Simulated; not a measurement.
**Geometry relaxation of PbS (part 1 of 2)**

- system: PbS (Cmcm, 4 atoms in the cell)
- method: DFT, r2SCAN, plane-wave PAW, default files, scalar-relativistic, no spin polarisation

The structure derives from a Materials Project entry. It belongs to a series of runs on one base structure; here: functional r2SCAN, ions relaxed at fixed cell. Figures and captions count atoms from 1; the log counts them from 0 in places.

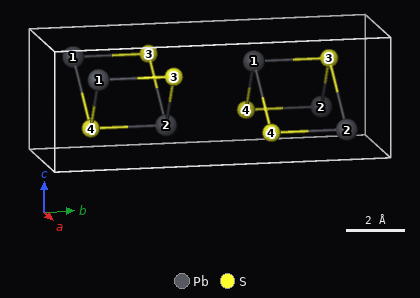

Fig. 1: The structure as given in the input (ball-and-stick view of the cell 2 times as large as that of the calculation, set on its symmetry axes, seen slightly off an axis; atoms are numbered from 1 in the order of the input). Near neighbours in the crystal (not all of them lie inside the picture): Pb has 5 S at 2.69 to 2.99 Å; S has 5 Pb at 2.69 to 2.99 Å.

Input file:
```yaml
crystal:
  lattice:
    - [2.079952695, -5.991296865, 0.0]
    - [2.079952695, 5.991296865, 0.0]
    - [0.0, 0.0, 4.27932094]
  atoms:
    - { symbol: Pb, position: [0.86943665, 0.13056335, 0.75] }
    - { symbol: Pb, position: [0.13056335, 0.86943665, 0.25] }
    - { symbol: S, position: [0.64520291, 0.35479709, 0.75] }
    - { symbol: S, position: [0.35479709, 0.64520291, 0.25] }
kpoints:
  mp_grid: { grid: [8, 8, 8] }
scf:
  occupations: { method: fermi_dirac, width: 0.01 }
hamiltonian:
  xc: r2scan
  pseudopotentials: { kind: paw }
output:
  forces: true
  stress: true
  populations: true
  efg: { quadrupole_moments_barn: { S: -0.0694 }, contact_densities: true }
relax:
  f_tol: 0.02
  max_steps: 60
```

Command:
```bash
dft run input.yaml --threads 1 --pin off --max-ram 3072MiB --backend cpu --events-out ev --progress --plain --runs-dir out
```

The program's output:
```
Warning: output.stress: scf.convergence.dr2_threshold = 1e-7 eV (the SCF's general default) is looser than the 4e-10 eV advised for a printed stress (1e-10 eV for each atom of the cell: 4). What an SCF threshold leaves in a stress goes as its square root, and in the free energy as the threshold itself, and one threshold admits the most on a small cell: of the crystals measured, under no hybrid functional and no lock of the moments, on runs that ended without the residual-converged pass, on stresses that held no estimate of that error, the worst erred by over 100 MPa in a component at 1e-7 eV an atom and by under 5 at 1e-10. Every solve of this run answers to scf.convergence.dr2_threshold, and the tensor of one is reported: a single SCF on the reported geometry and on this run's grids (its basis.xc_grid and basis.ecutrho_ratio typed), with scf.convergence.dr2_threshold at 4e-10 eV or tighter, prints it and tightens no other solve. Else set scf.convergence.dr2_threshold to 4e-10 eV or tighter. The threshold is an SCF's pass mark: one that does not reach it within its budget of iterations ends unconverged, or closes short of it on a stop that the run arms, and scf.convergence.dr2_threshold's page says what that costs each kind of run
Pb: output.efg is read without spin–orbit coupling, which moves field gradients at and beside such atoms by some per cent and up to a factor of two; PAW files take it under magnetization.noncollinear and magnetization.spin_orbit
Engine: dft, aarch64-unknown-linux-gnu
Pseudopotentials: kind: paw
Pseudopotential: Pb, paw, valence charge 14, recommended cutoff 500 eV (meta_gga), Pb.paw
Pseudopotential: S, paw, valence charge 6, recommended cutoff 500 eV (meta_gga), S.paw
Functional definition: r2SCAN
  parameter k0 = 0.174
  parameter k1 = 0.065
  parameter a1 = 4.9479
  exchange = r2scan_x(k0 = k0, k1 = k1, a1 = a1)
  correlation = r2scan_c
Crystal: 4 atoms, lattice volume = 106.654 Å³
Basis set: ecut = 500 eV, 2689 PW (Γ), exchange–correlation on 192×192×128 points (64 copies of the dense FFT grid, shifted against one another)
Bands: 24, of which v1, the nominal top of the filled ones, is band 20 counted from 1 (19 counted from 0)
Symmetry: 8 space group operations
Space group: Cmcm (ITA 63), of the structure as read, at distance tolerance 4.7e-5 Å
k-points: 105 of 512
Non-local potential: Pb, projectors of the file, l = 0: 2, l = 1: 2, l = 2: 2, l = 3: 2
Non-local potential: S, projectors of the file, l = 0: 2, l = 1: 2, l = 2: 2
PAW form: soft (Blöchl's): semilocal exchange-correlation on the pseudo side does not see the compensation charge
PAW frozen core: Pb, regenerated for the run's functional (the file was generated under x = pbe(κ = 0.804, μ = 0.2195149727645171), c = pbe(β = 0.06672455060314922))
PAW frozen core: S, regenerated for the run's functional (the file was generated under x = pbe(κ = 0.804, μ = 0.2195149727645171), c = pbe(β = 0.06672455060314922))
PAW one-centre angular grid: Pb, 590 points (default); XC on 160 Gauss nodes
PAW one-centre angular grid: S, 302 points (default); XC on 160 Gauss nodes
Initial density: superposition of atomic densities (neutral atoms: chi_scale 0, normalization atom), corrected by the library's trained network
Initial wavefunctions: pseudopotential atomic-orbital guess
Functional: x = r2scan, c = r2scan; τ floored in thin density (d = 2e-4 eV/Å³)
SCF iter   1: F=—  HF=-25655.905115 eV  |F-HF|=—  |Δ(HF+E_count)|=         —  Δρ=6.19e-3  dr2=2.60e-2  dr2_τ=9.62e-3  ethr=1.77e-3  ⟨swp⟩=7.5  Hψ=13346  notcnv=0
preconditioner: auto → Resta (q_TF=auto, 2.317 Å⁻¹)  ε∞=3.4  [insulator: Δε(μ)=1.385 eV  Ē_g=14.756 eV  σ=0.010 eV  W_gap=1.00  n_scr=26 (ndim 8)  ℏωp=22.7 eV  f_vac=0.000  D(μ)=0.00/eV (n_scr^D=0)  ε∞_Penn≈3.4]
SCF iter   2: F=—  HF=-25655.919932 eV  |F-HF|=—  |Δ(HF+E_count)|=   1.48e-2  Δρ=2.89e-3  dr2=6.83e-3  dr2_τ=2.23e-4  ethr=6.51e-5  ⟨swp⟩=2.3  Hψ=5913  notcnv=0
SCF iter   3: F=—  HF=-25655.919880 eV  |F-HF|=—  |Δ(HF+E_count)|=   5.26e-5  Δρ=7.57e-4  dr2=4.08e-4  dr2_τ=4.07e-5  ethr=1.71e-5  ⟨swp⟩=3.0  Hψ=5045  notcnv=0
SCF iter   4: F=—  HF=-25655.919992 eV  |F-HF|=—  |Δ(HF+E_count)|=   1.12e-4  Δρ=1.89e-4  dr2=3.95e-5  dr2_τ=4.63e-6  ethr=1.02e-6  ⟨swp⟩=2.6  Hψ=4296  notcnv=0
iter 5 did not close the SCF: its close was put off for the readings that it lacked (scf_convergence_deferred on its scf_iter line)
SCF iter   5: F=-25655.920006 eV  HF=-25655.920005 eV  |F-HF|=8.15e-7  |Δ(HF+E_count)|=   1.37e-5  Δρ=3.94e-5  dr2=1.12e-6  dr2_τ=5.63e-8  ethr=9.89e-8  ⟨swp⟩=2.0  Hψ=3360  notcnv=0
SCF iter   6: F=-25655.920006 eV  HF=-25655.920007 eV  |F-HF|=4.83e-8  |Δ(HF+E_count)|=   1.14e-6  Δρ=7.80e-6  dr2=8.94e-8  dr2_τ=8.71e-9  ethr=2.80e-9  ⟨swp⟩=2.7  Hψ=9087  notcnv=0
SCF 1 converged in 6 iterations: F = -25655.920006 eV  dr2 = 8.94e-8
  greatest PAW one-centre occupation: 0.981 electrons in one spin orbital (limit 2), on the Pb atom at site 1 (counted from 0), in its partial waves of l = 2
relax step   1: F+E_penalty+E_count = -25655.92000649 eV  Δ(F+E_penalty+E_count) = +0.000e0 eV  max|allowed force component| = 3.816e-2 eV/Å  Δτ_max = 0.0000 Å  (6 SCF iters, dr2 threshold 1.00e-5 eV, accepted)
Initial density: handed on by an earlier stage of this run
Initial wavefunctions: those handed on with the density
iter 1 solved again at ethr=2.08e-6 eV; its pass at ethr=3.10e-3 eV (dr2=8.30e-4 eV) is discarded
SCF iter   1: F=—  HF=-25655.913509 eV  |F-HF|=—  |Δ(HF+E_count)|=         —  Δρ=9.35e-4  dr2=8.74e-4  dr2_τ=9.27e-3  ethr=2.08e-6  ⟨swp⟩=2.3  Hψ=9452  notcnv=0
preconditioner: auto → Resta (q_TF=auto, 2.317 Å⁻¹)  ε∞=3.4  [insulator: Δε(μ)=1.380 eV  Ē_g=14.709 eV  σ=0.010 eV  W_gap=1.00  n_scr=26 (ndim 8)  ℏωp=22.7 eV  f_vac=0.000  D(μ)=0.00/eV (n_scr^D=0)  ε∞_Penn≈3.4]
SCF iter   2: F=—  HF=-25655.919955 eV  |F-HF|=—  |Δ(HF+E_count)|=   6.45e-3  Δρ=4.90e-4  dr2=3.80e-4  dr2_τ=8.30e-6  ethr=2.08e-6  ⟨swp⟩=2.8  Hψ=5177  notcnv=0
SCF iter   3: F=—  HF=-25655.919932 eV  |F-HF|=—  |Δ(HF+E_count)|=   2.34e-5  Δρ=2.37e-4  dr2=5.43e-5  dr2_τ=2.54e-6  ethr=9.50e-7  ⟨swp⟩=2.0  Hψ=3166  notcnv=0
SCF iter   4: F=—  HF=-25655.919951 eV  |F-HF|=—  |Δ(HF+E_count)|=   1.85e-5  Δρ=5.19e-5  dr2=3.84e-6  dr2_τ=1.71e-7  ethr=1.36e-7  ⟨swp⟩=2.9  Hψ=4477  notcnv=0
SCF iter   5: F=—  HF=-25655.919952 eV  |F-HF|=—  |Δ(HF+E_count)|=   1.02e-6  Δρ=2.30e-5  dr2=1.06e-6  dr2_τ=9.08e-9  ethr=9.60e-9  ⟨swp⟩=2.8  Hψ=4656  notcnv=0
SCF iter   6: F=—  HF=-25655.919952 eV  |F-HF|=—  |Δ(HF+E_count)|=   9.91e-8  Δρ=8.66e-6  dr2=1.33e-7  dr2_τ=4.54e-9  ethr=2.66e-9  ⟨swp⟩=2.8  Hψ=4687  notcnv=0
SCF iter   7: F=-25655.919952 eV  HF=-25655.919952 eV  |F-HF|=5.53e-10  |Δ(HF+E_count)|=   1.02e-8  Δρ=2.27e-6  dr2=8.19e-9  dr2_τ=1.16e-10  ethr=2.50e-10  ⟨swp⟩=4.9  Hψ=9628  notcnv=0
SCF 2 converged in 7 iterations: F = -25655.919952 eV  dr2 = 8.19e-9
relax step   2: F+E_penalty+E_count = -25655.91995169 eV  Δ(F+E_penalty+E_count) = +5.480e-5 eV  max|allowed force component| = 2.735e-2 eV/Å  Δτ_max = 0.0191 Å  (7 SCF iters, rejected (line search))
SCF iter   1: F=—  HF=-25655.913617 eV  |F-HF|=—  |Δ(HF+E_count)|=         —  Δρ=9.55e-4  dr2=9.15e-4  dr2_τ=9.27e-3  ethr=2.18e-5  ⟨swp⟩=5.2  Hψ=8425  notcnv=0
preconditioner: auto → Resta (q_TF=auto, 2.317 Å⁻¹)  ε∞=3.4  [insulator: Δε(μ)=1.366 eV  Ē_g=14.714 eV  σ=0.010 eV  W_gap=1.00  n_scr=26 (ndim 8)  ℏωp=22.7 eV  f_vac=0.000  D(μ)=0.00/eV (n_scr^D=0)  ε∞_Penn≈3.4]
SCF iter   2: F=—  HF=-25655.920014 eV  |F-HF|=—  |Δ(HF+E_count)|=   6.40e-3  Δρ=4.84e-4  dr2=3.95e-4  dr2_τ=7.98e-6  ethr=2.29e-6  ⟨swp⟩=2.1  Hψ=5760  notcnv=0
SCF iter   3: F=—  HF=-25655.919984 eV  |F-HF|=—  |Δ(HF+E_count)|=   2.98e-5  Δρ=2.48e-4  dr2=6.16e-5  dr2_τ=2.71e-6  ethr=9.88e-7  ⟨swp⟩=2.0  Hψ=3152  notcnv=0
SCF iter   4: F=—  HF=-25655.920006 eV  |F-HF|=—  |Δ(HF+E_count)|=   2.11e-5  Δρ=5.48e-5  dr2=4.66e-6  dr2_τ=1.52e-7  ethr=1.54e-7  ⟨swp⟩=3.0  Hψ=4609  notcnv=0
SCF iter   5: F=—  HF=-25655.920006 eV  |F-HF|=—  |Δ(HF+E_count)|=   8.37e-7  Δρ=2.36e-5  dr2=1.19e-6  dr2_τ=9.69e-9  ethr=1.16e-8  ⟨swp⟩=2.4  Hψ=4669  notcnv=0
SCF iter   6: F=—  HF=-25655.920007 eV  |F-HF|=—  |Δ(HF+E_count)|=   7.31e-8  Δρ=7.91e-6  dr2=1.21e-7  dr2_τ=2.96e-9  ethr=2.97e-9  ⟨swp⟩=2.8  Hψ=4702  notcnv=0
SCF iter   7: F=-25655.920007 eV  HF=-25655.920007 eV  |F-HF|=1.38e-9  |Δ(HF+E_count)|=   7.64e-9  Δρ=2.07e-6  dr2=7.42e-9  dr2_τ=1.57e-10  ethr=2.50e-10  ⟨swp⟩=4.8  Hψ=9538  notcnv=0
SCF 3 converged in 7 iterations: F = -25655.920007 eV  dr2 = 7.42e-9
relax step   3: F+E_penalty+E_count = -25655.92000654 eV  Δ(F+E_penalty+E_count) = -4.084e-8 eV  max|allowed force component| = 3.816e-2 eV/Å  Δτ_max = 0.0000 Å  (7 SCF iters, accepted)
SCF iter   1: F=—  HF=-25655.913474 eV  |F-HF|=—  |Δ(HF+E_count)|=         —  Δρ=9.38e-4  dr2=8.78e-4  dr2_τ=9.30e-3  ethr=2.29e-5  ⟨swp⟩=5.0  Hψ=8287  notcnv=0
SCF iter   2: F=—  HF=-25655.919954 eV  |F-HF|=—  |Δ(HF+E_count)|=   6.48e-3  Δρ=4.89e-4  dr2=3.80e-4  dr2_τ=8.24e-6  ethr=2.19e-6  ⟨swp⟩=2.1  Hψ=5793  notcnv=0
SCF iter   3: F=—  HF=-25655.919926 eV  |F-HF|=—  |Δ(HF+E_count)|=   2.81e-5  Δρ=2.39e-4  dr2=5.61e-5  dr2_τ=2.54e-6  ethr=9.49e-7  ⟨swp⟩=2.0  Hψ=3152  notcnv=0
SCF iter   4: F=—  HF=-25655.919949 eV  |F-HF|=—  |Δ(HF+E_count)|=   2.28e-5  Δρ=5.20e-5  dr2=3.89e-6  dr2_τ=1.60e-7  ethr=1.40e-7  ⟨swp⟩=3.0  Hψ=4597  notcnv=0
SCF iter   5: F=—  HF=-25655.919950 eV  |F-HF|=—  |Δ(HF+E_count)|=   9.21e-7  Δρ=2.25e-5  dr2=1.02e-6  dr2_τ=8.41e-9  ethr=9.71e-9  ⟨swp⟩=2.9  Hψ=4753  notcnv=0
SCF iter   6: F=—  HF=-25655.919950 eV  |F-HF|=—  |Δ(HF+E_count)|=   9.69e-8  Δρ=8.06e-6  dr2=1.13e-7  dr2_τ=3.82e-9  ethr=2.55e-9  ⟨swp⟩=2.6  Hψ=4660  notcnv=0
SCF iter   7: F=-25655.919950 eV  HF=-25655.919950 eV  |F-HF|=8.73e-10  |Δ(HF+E_count)|=   1.01e-8  Δρ=2.14e-6  dr2=7.46e-9  dr2_τ=1.20e-10  ethr=2.50e-10  ⟨swp⟩=4.8  Hψ=9540  notcnv=0
SCF 4 converged in 7 iterations: F = -25655.919950 eV  dr2 = 7.46e-9
relax step   4: F+E_penalty+E_count = -25655.91994998 eV  Δ(F+E_penalty+E_count) = +5.655e-5 eV  max|allowed force component| = 2.744e-2 eV/Å  Δτ_max = 0.0191 Å  (7 SCF iters, rejected (line search))
SCF iter   1: F=—  HF=-25655.914619 eV  |F-HF|=—  |Δ(HF+E_count)|=         —  Δρ=6.38e-4  dr2=3.68e-4  dr2_τ=6.17e-3  ethr=9.04e-6  ⟨swp⟩=4.1  Hψ=7688  notcnv=0
preconditioner: auto → Resta (q_TF=auto, 2.317 Å⁻¹)  ε∞=3.4  [insulator: Δε(μ)=1.363 eV  Ē_g=14.716 eV  σ=0.010 eV  W_gap=1.00  n_scr=26 (ndim 8)  ℏωp=22.7 eV  f_vac=0.000  D(μ)=0.00/eV (n_scr^D=0)  ε∞_Penn≈3.4]
SCF iter   2: F=—  HF=-25655.920324 eV  |F-HF|=—  |Δ(HF+E_count)|=   5.70e-3  Δρ=3.21e-4  dr2=1.87e-4  dr2_τ=3.66e-6  ethr=9.21e-7  ⟨swp⟩=2.0  Hψ=5885  notcnv=0
SCF iter   3: F=—  HF=-25655.920312 eV  |F-HF|=—  |Δ(HF+E_count)|=   1.24e-5  Δρ=1.84e-4  dr2=3.65e-5  dr2_τ=1.52e-6  ethr=4.68e-7  ⟨swp⟩=2.0  Hψ=3151  notcnv=0
SCF iter   4: F=—  HF=-25655.920327 eV  |F-HF|=—  |Δ(HF+E_count)|=   1.51e-5  Δρ=4.09e-5  dr2=2.43e-6  dr2_τ=1.04e-7  ethr=9.13e-8  ⟨swp⟩=2.9  Hψ=4559  notcnv=0
SCF iter   5: F=—  HF=-25655.920327 eV  |F-HF|=—  |Δ(HF+E_count)|=   1.61e-7  Δρ=1.86e-5  dr2=7.10e-7  dr2_τ=4.44e-9  ethr=6.08e-9  ⟨swp⟩=2.1  Hψ=4632  notcnv=0
SCF iter   6: F=-25655.920327 eV  HF=-25655.920327 eV  |F-HF|=3.86e-8  |Δ(HF+E_count)|=   2.26e-8  Δρ=7.21e-6  dr2=9.80e-8  dr2_τ=1.98e-9  ethr=2.50e-10  ⟨swp⟩=3.5  Hψ=11789  notcnv=0
SCF 5 converged in 6 iterations: F = -25655.920327 eV  dr2 = 9.80e-8
relax step   5: F+E_penalty+E_count = -25655.92032679 eV  Δ(F+E_penalty+E_count) = -3.203e-4 eV  max|allowed force component| = 1.299e-2 eV/Å  Δτ_max = 0.0093 Å  (6 SCF iters, accepted)
NSCF: frozen V_eff on 105 k-points
the band table was solved once a step of the walk had ended and its energy, with any forces and stress, was formed, with the checks that follow a solve (11760 applications of the Hamiltonian). They found nothing against the state; the energy, forces and stress were not computed again (output.eigenvalues in the input reference)
iter 1 solved again at ethr=2.45e-10 eV; its pass at ethr=3.10e-3 eV (dr2=9.80e-8 eV) is discarded
SCF iter   1: F=—  HF=-25655.920327 eV  |F-HF|=—  |Δ(HF+E_count)|=         —  Δρ=7.21e-6  dr2=9.80e-8  dr2_τ=1.98e-9  ethr=2.45e-10  ⟨swp⟩=1.0  Hψ=13323  notcnv=0
preconditioner: auto → Resta (q_TF=auto, 2.317 Å⁻¹)  ε∞=3.4  [insulator: Δε(μ)=1.384 eV  Ē_g=14.717 eV  σ=0.010 eV  W_gap=1.00  n_scr=26 (ndim 8)  ℏωp=22.7 eV  f_vac=0.000  D(μ)=0.00/eV (n_scr^D=0)  ε∞_Penn≈3.4]
SCF iter   2: F=-25655.920327 eV  HF=-25655.920327 eV  |F-HF|=1.59e-9  |Δ(HF+E_count)|=   4.11e-9  Δρ=3.70e-6  dr2=1.66e-8  dr2_τ=7.50e-10  ethr=2.45e-10  ⟨swp⟩=4.7  Hψ=9348  notcnv=0
SCF 6 converged in 2 iterations: F = -25655.920327 eV  dr2 = 1.66e-8
```

The run behind this (4 atoms in its input) took 2.4 min on one thread of Arm Neoverse V2, with a peak memory of 1 GiB. The host was shared with other jobs. The program was a development build.
